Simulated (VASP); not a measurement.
# Gap of Germanium, level by level, part 3 of 4

How far up the ladder of functionals must one climb to get the gap of Germanium right? LASPH is on for some levels and off for others; the table marks which. The start is a cell from a database of measured crystal structures.

VASP 6.6.1, plane waves and PAW; the level of theory is named at each step.

So far, least gap on mesh and path (eV): step 5 (bands, level r2SCAN, k 4×4×4) 0.410; step 6 (bands, level TB-mBJ, k 4×4×4) 0.779.

### Step 8. Bands with TPSS, k 4×4×4

This step: TPSS; plane waves and PAW (Ge_d) (VASP 6.6.1).

TPSS is an older meta-GGA.

Input file INCAR:

```
SYSTEM = Ge
PREC = Accurate
ENCUT = 410
EDIFF = 1E-06
NELM = 100
ISMEAR = 0
SIGMA = 0.02
LREAL = .FALSE.
ALGO = Normal
METAGGA = TPSS
LASPH = .TRUE.
NBANDS = 26
LORBIT = 11
LWAVE = .FALSE.
LCHARG = .FALSE.
KPAR = 4
```

Input file POSCAR:

```
Ge
1.0
    0.0000000000      2.8289100000      2.8289100000
    2.8289100000      0.0000000000      2.8289100000
    2.8289100000      2.8289100000      0.0000000000
Ge
2
Direct
    0.0000000000      0.0000000000      0.0000000000
    0.2500000000      0.2500000000      0.2500000000
```

Input file KPOINTS:

```
Automatic mesh
0
Gamma
4 4 4
0 0 0
```

Input file KPOINTS_OPT:

```
Line mode
16
Line-mode
Reciprocal
  0.00000000   0.00000000   0.00000000 GAMMA
  0.50000000   0.00000000   0.50000000 X

  0.50000000   0.00000000   0.50000000 X
  0.50000000   0.25000000   0.75000000 W

  0.50000000   0.25000000   0.75000000 W
  0.37500000   0.37500000   0.75000000 K

  0.37500000   0.37500000   0.75000000 K
  0.00000000   0.00000000   0.00000000 GAMMA

  0.00000000   0.00000000   0.00000000 GAMMA
  0.50000000   0.50000000   0.50000000 L

  0.50000000   0.50000000   0.50000000 L
  0.62500000   0.25000000   0.62500000 U

  0.62500000   0.25000000   0.62500000 U
  0.50000000   0.25000000   0.75000000 W

  0.50000000   0.25000000   0.75000000 W
  0.50000000   0.50000000   0.50000000 L

  0.50000000   0.50000000   0.50000000 L
  0.37500000   0.37500000   0.75000000 K

  0.62500000   0.25000000   0.62500000 U
  0.50000000   0.00000000   0.50000000 X
```

Potentials, in the order of the species: Ge_d (PBE family, release 64).

Started as:

```
$ mpirun -np 4 vasp_std
```

The program printed:

```text
[... set-up lines as in an earlier step ...]
 entering main loop
       N       E                     dE             d eps       ncg     rms          rms(c)
DAV:   1     0.165210822221E+03    0.16521E+03   -0.11977E+04   508   0.270E+03
DAV:   2    -0.546700473832E+00   -0.16576E+03   -0.15631E+03   432   0.507E+02
DAV:   3    -0.283695923217E+02   -0.27823E+02   -0.27569E+02   474   0.124E+02
DAV:   4    -0.292244912123E+02   -0.85490E+00   -0.85445E+00   474   0.252E+01
[...]
DAV:  12    -0.248009521042E+02    0.77761E-06   -0.35592E-05   466   0.779E-02    0.563E-03
DAV:  13    -0.248009531175E+02   -0.10133E-05   -0.34944E-06   398   0.177E-02    0.171E-03
DAV:  14    -0.248009529162E+02    0.20131E-06   -0.66270E-07   380   0.620E-03
   1 F= -.24800953E+02 E0= -.24800953E+02  d E =-.173988E-11
 Start KPOINTS_OPT (optional k-point list driver)
k-point batch [1-8\160]
       N       E                     dE             ncg
DAV:   1    -0.160326900664E+04   -0.28043E+04      528
DAV:   2    -0.291066386540E+04   -0.13074E+04      416
DAV:   3    -0.312730986164E+04   -0.21665E+03      426
DAV:   4    -0.313303730671E+04   -0.57274E+01      446
DAV:   5    -0.313309423201E+04   -0.56925E-01      448
DAV:   6    -0.313309500229E+04   -0.77027E-03      442
DAV:   7    -0.313309501794E+04   -0.15648E-04      456
DAV:   8    -0.313309501826E+04   -0.32404E-06      286
[...]
k-point batch [153-160\160]
       N       E                     dE             ncg
DAV:   1    -0.171849762684E+04   -0.88110E+04      526
DAV:   2    -0.303457658324E+04   -0.13161E+04      416
DAV:   3    -0.325095374524E+04   -0.21638E+03      514
DAV:   4    -0.325746761738E+04   -0.65139E+01      442
DAV:   5    -0.325753235584E+04   -0.64738E-01      512
DAV:   6    -0.325753324203E+04   -0.88619E-03      442
DAV:   7    -0.325753326004E+04   -0.18010E-04      508
DAV:   8    -0.325753326042E+04   -0.37411E-06      258
```

Elapsed: 2.2 min, on 4 MPI ranks of Intel Xeon Platinum 8375C at 2.90GHz (Ice Lake), shared host; peak memory 0.59 GiB.

OUTCAR, selected parts (step 8):

```text
  Total       -0.8591105     -0.8591105     -0.8591105      0.0000000      0.0000000     -0.0000000
  in kB      -30.3999046    -30.3999046    -30.3999046      0.0000000      0.0000000     -0.0000000
  external PRESSURE =     -30.3999046 kB  Pullay stress =       0.0000000 kB

  FREE ENERGIE OF THE ION-ELECTRON SYSTEM (eV)
  ---------------------------------------------------
  free  energy   TOTEN  =       -24.8009529162 eV

  energy  without entropy=      -24.8009529162  energy(sigma->0) =      -24.80095292

[... 3 parts as in an earlier step ...]

[... 1 further part left out ...]
[key lines of the parts left out:]
E-fermi :   5.0783
```

At this level the cell is under a tension of 3.0 GPa, so at these settings it is away from equilibrium.

The electronic bands at the labelled points (eV, zero at the valence-band top; v1 is the highest filled band, c1 the lowest empty one):

```csv
point,v4,v3,v2,v1,c1,c2,c3,c4
Γ,-12.95,0.00,0.00,0.00,0.18,2.61,2.61,2.61
X,-8.99,-8.99,-3.12,-3.12,0.78,0.78,9.72,9.72
W,-8.89,-8.89,-3.96,-3.96,4.45,4.45,4.77,4.77
K,-9.47,-8.39,-4.40,-2.67,1.20,4.17,7.37,7.53
Γ,-12.95,0.00,0.00,0.00,0.18,2.61,2.61,2.61
L,-10.82,-7.69,-1.42,-1.42,0.26,3.82,3.82,7.20
U,-9.47,-8.39,-4.40,-2.67,1.20,4.17,7.37,7.53
W,-8.89,-8.89,-3.96,-3.96,4.45,4.45,4.77,4.77
L,-10.82,-7.69,-1.42,-1.42,0.26,3.82,3.82,7.20
K,-9.47,-8.39,-4.40,-2.67,1.20,4.17,7.37,7.53
jump to U,-9.47,-8.39,-4.40,-2.67,1.20,4.17,7.37,7.53
X,-8.99,-8.99,-3.12,-3.12,0.78,0.78,9.72,9.72
```

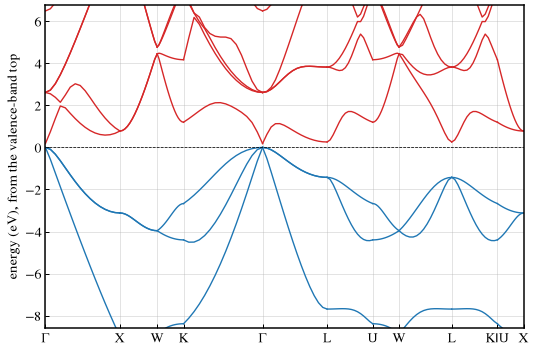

Electronic bands along the path; lines of filled and empty bands in two colours.

The gap is 0.18 eV, direct at Γ. LDA gave none; this run took 3.8 times the core time. The gap lies -0.48 eV from the measured 0.66 eV, which is an indirect one, so the kind of gap is wrong too. Its pressure lies far outside those of the related levels and is not trusted.

### Step 9. Starting orbitals for the hybrid

This step: PBE; plane waves and PAW (Ge_d) (VASP 6.6.1).

A hybrid converges badly from random orbitals, so a cheap semilocal run writes a WAVECAR on the same mesh first.

Input file INCAR:

```
SYSTEM = Ge
PREC = Accurate
ENCUT = 410
EDIFF = 1E-05
NELM = 100
ISMEAR = 0
SIGMA = 0.02
LREAL = .FALSE.
ALGO = Normal
GGA = PE
NBANDS = 20
LORBIT = 11
LWAVE = .TRUE.
LCHARG = .FALSE.
KPAR = 4
```

POSCAR is that of step 8.

KPOINTS is that of step 8.

Started as:

```
$ mpirun -np 4 vasp_std
```

The program printed:

```text
[... set-up lines as in an earlier step ...]
 entering main loop
       N       E                     dE             d eps       ncg     rms          rms(c)
DAV:   1     0.160274390115E+03    0.16027E+03   -0.12698E+04   336   0.340E+03
DAV:   2     0.119694846267E+02   -0.14830E+03   -0.14518E+03   320   0.486E+02
DAV:   3    -0.826857463737E+01   -0.20238E+02   -0.20134E+02   360   0.130E+02
DAV:   4    -0.883711219845E+01   -0.56854E+00   -0.56811E+00   356   0.262E+01
DAV:   5    -0.884690794988E+01   -0.97958E-02   -0.97953E-02   368   0.349E+00    0.332E+00
DAV:   6    -0.878057060754E+01    0.66337E-01   -0.22483E-02   368   0.138E+00    0.199E+00
DAV:   7    -0.874626816565E+01    0.34302E-01   -0.59702E-02   348   0.222E+00    0.167E-01
DAV:   8    -0.874872190749E+01   -0.24537E-02   -0.70814E-03   340   0.108E+00    0.553E-02
DAV:   9    -0.874886334969E+01   -0.14144E-03   -0.25736E-04   352   0.225E-01    0.181E-02
DAV:  10    -0.874888502031E+01   -0.21671E-04   -0.81593E-05   356   0.143E-01    0.755E-03
DAV:  11    -0.874888633840E+01   -0.13181E-05   -0.11033E-05   264   0.578E-02
   1 F= -.87488863E+01 E0= -.87487779E+01  d E =-.216801E-03
 writing wavefunctions
```

Elapsed: 4.8 s, on 4 MPI ranks; peak memory 0.56 GiB; 15 s of CPU time.

OUTCAR, selected parts (step 9):

```text
   k-points           NKPTS =      8   k-points in BZ     NKDIM =      8   number of bands    NBANDS=     20

   NELECT =      28.0000    total number of electrons

 E-fermi :   5.0578

 k-point     1 :       0.0000    0.0000    0.0000
  band No.  band energies     occupation
    ...
     10     -19.5053      2.00000
     11      -7.7410      2.00000
     12       5.0336      1.91269
     13       5.0336      1.91253
     14       5.0336      1.91253
     15       5.0736      0.26224
     16       7.5716      0.00000
     17       7.5716      0.00000
     18       7.5716      0.00000
     19      11.4816      0.00000
    ...

  Total        0.9127247      0.9127247      0.9127247     -0.0000000     -0.0000000      0.0000000
  in kB       32.2970602     32.2970602     32.2970602     -0.0000000     -0.0000000      0.0000000
  external PRESSURE =      32.2970602 kB  Pullay stress =       0.0000000 kB

  FREE ENERGIE OF THE ION-ELECTRON SYSTEM (eV)
  ---------------------------------------------------
  free  energy   TOTEN  =        -8.7488863384 eV

  energy  without entropy=       -8.7486695372  energy(sigma->0) =       -8.74877794

[... 9 parts as in an earlier step ...]

[... 8 further parts left out ...]
```

The gap is read on the k-mesh alone, so it is an upper bound where the band edges lie off the mesh. At this level the cell is under a pressure of 3.2 GPa, so at these settings it is away from equilibrium.

This step gave:

```yaml
scf_cycles: 11
bands: 20
free_energy_toten: -8.749 eV
fermi_energy: 5.058 eV
pressure: 3.230 GPa
gap_on_the_k_mesh: 0.04000 eV
least_direct_gap_on_the_k_mesh: 0.04000 eV
```

### Step 10. Bands with HSE06, k 4×4×4

This step: HSE06; plane waves and PAW (Ge_d) (VASP 6.6.1).

HSE06 mixes in a quarter of exact exchange at short range, at far higher cost; in semiconductors this cures much of the gap error, while metals seldom gain.

Input file INCAR:

```
SYSTEM = Ge
PREC = Accurate
ENCUT = 410
EDIFF = 1E-06
NELM = 100
ISMEAR = 0
SIGMA = 0.02
LREAL = .FALSE.
ALGO = Normal
LHFCALC = .TRUE.
AEXX = 0.25
GGA = PE
HFSCREEN = 0.2
LASPH = .TRUE.
NBANDS = 20
PRECFOCK = Fast
LORBIT = 11
LWAVE = .FALSE.
LCHARG = .FALSE.
KPAR = 4
```

POSCAR is that of step 9.

KPOINTS is that of step 9.

KPOINTS_OPT, as its differences from that of step 8:

```diff
@@ -1,3 +1,3 @@
 Line mode
-16
+6
 Line-mode
```

The WAVECAR or CHGCAR of an earlier step is read.

Started as:

```
$ mpirun -np 4 vasp_std
```

The program printed:

```text
[banner, memory and clock lines left out]
running    4 mpi-ranks, on    1 nodes
[...]
LDA part: xc-table for (Slater+PW92), standard interpolation
 found WAVECAR, reading the header
 POSCAR, INCAR and KPOINTS ok, starting setup
[...]
reading WAVECAR
 the WAVECAR file was read successfully
 initial charge from wavefunction
 entering main loop
       N       E                     dE             d eps       ncg     rms          rms(c)
DAV:   1    -0.104911641714E+02   -0.10491E+02   -0.92967E-01   420   0.180E+01    0.948E-01
DAV:   2    -0.104879116234E+02    0.32525E-02   -0.45767E-02   384   0.301E+00    0.682E-01
DAV:   3    -0.104857320769E+02    0.21795E-02   -0.68316E-03   432   0.148E+00    0.461E-01
DAV:   4    -0.104854434342E+02    0.28864E-03   -0.77798E-04   376   0.456E-01    0.285E-01
[...]
DAV:   9    -0.104852853531E+02    0.32164E-05   -0.46741E-07   184   0.499E-03    0.210E-02
DAV:  10    -0.104852841333E+02    0.12198E-05   -0.17936E-07   172   0.339E-03    0.122E-02
DAV:  11    -0.104852832515E+02    0.88173E-06   -0.76374E-08   172   0.223E-03
   1 F= -.10485283E+02 E0= -.10485283E+02  d E =-.310979E-32
 Start KPOINTS_OPT (optional k-point list driver)
k-point batch [1-8\60]
       N       E                     dE             ncg
DAV:   1    -0.206906812054E+04   -0.65538E+04      352
DAV:   2    -0.354092191068E+04   -0.14719E+04      320
DAV:   3    -0.374775186025E+04   -0.20683E+03      352
DAV:   4    -0.375657813095E+04   -0.88263E+01      364
DAV:   5    -0.375672741040E+04   -0.14928E+00      384
DAV:   6    -0.375673070038E+04   -0.32900E-02      380
DAV:   7    -0.375673082751E+04   -0.12713E-03      392
DAV:   8    -0.375673083355E+04   -0.60416E-05      352
DAV:   9    -0.375673083382E+04   -0.26239E-06      248
[...]
k-point batch [57-60\60]
       N       E                     dE             ncg
DAV:   1     0.253102400208E+04   -0.49337E+04      172
DAV:   2     0.179824662693E+04   -0.73278E+03      160
DAV:   3     0.170068174375E+04   -0.97565E+02      180
DAV:   4     0.169699235116E+04   -0.36894E+01      188
DAV:   5     0.169692628795E+04   -0.66063E-01      188
DAV:   6     0.169692473205E+04   -0.15559E-02      188
DAV:   7     0.169692467295E+04   -0.59105E-04      204
DAV:   8     0.169692467118E+04   -0.17648E-05      172
DAV:   9     0.169692467111E+04   -0.72602E-07      124
```

It took 13 min on 4 MPI ranks; peak memory 1.1 GiB; 50 min of CPU time.

From OUTCAR (step 10):

```text
 POSITION                                       TOTAL-FORCE (eV/Angst)
 -----------------------------------------------------------------------------------
      0.00000      0.00000      0.00000        -0.000000      0.000000     -0.000000
      1.41446      1.41446      1.41446         0.000000     -0.000000      0.000000
 -----------------------------------------------------------------------------------
    total drift:                                0.000001      0.000000      0.000001

  FREE ENERGIE OF THE ION-ELECTRON SYSTEM (eV)
  ---------------------------------------------------
  free  energy   TOTEN  =       -10.4852832515 eV

  energy  without entropy=      -10.4852832515  energy(sigma->0) =      -10.48528325

[... 1 part as in an earlier step ...]

[... 2 further parts left out ...]
[key lines of the parts left out:]
E-fermi :   4.8325
```

The k-mesh is coarse for exact exchange; levels may shift by about 0.1 eV on a finer one.

Electronic bands along the path, in eV, zero at the valence-band top; v1 is the highest filled band, c1 the lowest empty one:

```csv
point,v3,v2,v1,c1,c2,c3,c4
Γ,0.00,0.00,0.00,0.98,3.27,3.27,3.27
X,-9.68,-3.35,-3.35,1.33,1.33,10.85,10.85
W,-9.57,-4.21,-4.21,5.27,5.27,5.46,5.46
K,-9.02,-4.69,-2.86,1.78,4.91,8.36,8.49
Γ,0.00,0.00,0.00,0.98,3.27,3.27,3.27
L,-8.27,-1.52,-1.52,0.90,4.50,4.50,7.98
U,-9.02,-4.69,-2.86,1.78,4.91,8.36,8.49
W,-9.57,-4.21,-4.21,5.27,5.27,5.46,5.46
L,-8.27,-1.52,-1.52,0.90,4.50,4.50,7.98
K,-9.02,-4.69,-2.86,1.78,4.91,8.36,8.49
jump to U,-9.02,-4.69,-2.86,1.78,4.91,8.36,8.49
X,-9.68,-3.35,-3.35,1.33,1.33,10.85,10.85
```

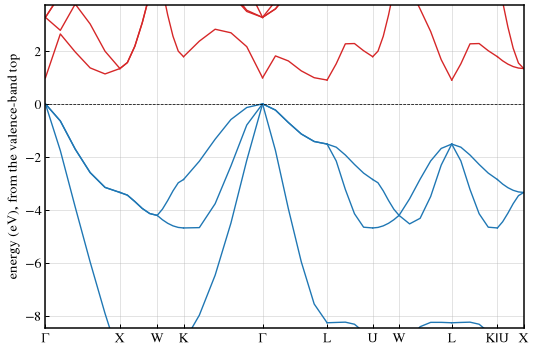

Electronic bands along the path; lines of filled and empty bands in two colours.

The gap is 0.90 eV, indirect, from Γ to L. LDA gave none; this run took 22 times the core time, on fewer points of the path. The gap lies +0.24 eV from the measured 0.66 eV.

### Step 11. Bands with PBE + SOC

This step: PBE, spin-orbit coupling; plane waves and PAW (Ge_d) (VASP 6.6.1).

Spin-orbit coupling needs spinors and the noncollinear program, where each band holds one electron.

Input file INCAR:

```
SYSTEM = Ge
PREC = Accurate
ENCUT = 410
EDIFF = 1E-06
NELM = 100
ISMEAR = 0
SIGMA = 0.02
LREAL = .FALSE.
ALGO = Normal
GGA = PE
LNONCOLLINEAR = .TRUE.
MAGMOM = 0 0 0 0 0 0
NBANDS = 40
GGA_COMPAT = .FALSE.
LASPH = .TRUE.
LSORBIT = .TRUE.
LORBIT = 11
LWAVE = .FALSE.
LCHARG = .FALSE.
KPAR = 4
```

POSCAR is that of step 10.

Input file KPOINTS:

```
Automatic mesh
0
Gamma
6 6 6
0 0 0
```

KPOINTS_OPT, as its differences from that of step 10:

```diff
@@ -1,3 +1,3 @@
 Line mode
-6
+16
 Line-mode
```

Started as:

```
$ mpirun -np 4 vasp_ncl
```

The program printed:

```text
[... set-up lines as in an earlier step ...]
 entering main loop
       N       E                     dE             d eps       ncg     rms          rms(c)
DAV:   1     0.248898314208E+03    0.24890E+03   -0.11830E+04  1536   0.341E+03
DAV:   2     0.360121463494E+02   -0.21289E+03   -0.20496E+03  1280   0.779E+02
DAV:   3    -0.661325479721E+01   -0.42625E+02   -0.42194E+02  1424   0.188E+02
DAV:   4    -0.902318918951E+01   -0.24099E+01   -0.24057E+01  1472   0.534E+01
[...]
DAV:  11    -0.898291727273E+01   -0.62291E-05   -0.80615E-06  1472   0.308E-02    0.447E-03
DAV:  12    -0.898291961044E+01   -0.23377E-05   -0.27735E-06  1160   0.994E-03    0.188E-03
DAV:  13    -0.898291972192E+01   -0.11148E-06   -0.53597E-08   880   0.255E-03
   1 F= -.89829197E+01 E0= -.89828675E+01  d E =-.104486E-03  mag=     0.0000     0.0000    -0.0000
 Start KPOINTS_OPT (optional k-point list driver)
k-point batch [1-16\160]
       N       E                     dE             ncg
DAV:   1    -0.224872627328E+04   -0.82646E+04     1584
DAV:   2    -0.556216247125E+04   -0.33134E+04     1280
DAV:   3    -0.624341741949E+04   -0.68125E+03     1440
DAV:   4    -0.628119967978E+04   -0.37782E+02     1464
[...]
DAV:   8    -0.628193952402E+04   -0.37760E-04     1576
DAV:   9    -0.628193952567E+04   -0.16465E-05     1224
DAV:  10    -0.628193952577E+04   -0.95730E-07      888
[...]
k-point batch [145-160\160]
       N       E                     dE             ncg
DAV:   1    -0.240882511274E+04   -0.16522E+05     1592
DAV:   2    -0.573795842626E+04   -0.33291E+04     1288
DAV:   3    -0.639384544586E+04   -0.65589E+03     1488
DAV:   4    -0.643059803146E+04   -0.36753E+02     1440
[...]
DAV:   8    -0.643137119954E+04   -0.46689E-04     1472
DAV:   9    -0.643137120196E+04   -0.24136E-05     1232
DAV:  10    -0.643137120210E+04   -0.14750E-06      856
```

It took 3.3 min on 4 MPI ranks; peak memory 1.1 GiB.

[end of part 3 of 4]

[Lines on the potential files, build, host, timing and source positions are cut from VASP's logs without a mark.]

[Logs are printed without paths, hosts, clocks, repeated set-up lines and the standing remarks that a program may print on its own settings, such as how far it seeks lower states.]

[Hosts, paths, dates, database ids (printed as entryN), source tags and the programs' standing remarks are cut or masked in the printed files.]

[A measured line is paired with the nearest computed mode of its activity, which favours agreement.]

[In band tables of VASP the shares of atoms and orbitals are scaled to a sum of 1 inside the atoms' spheres.]
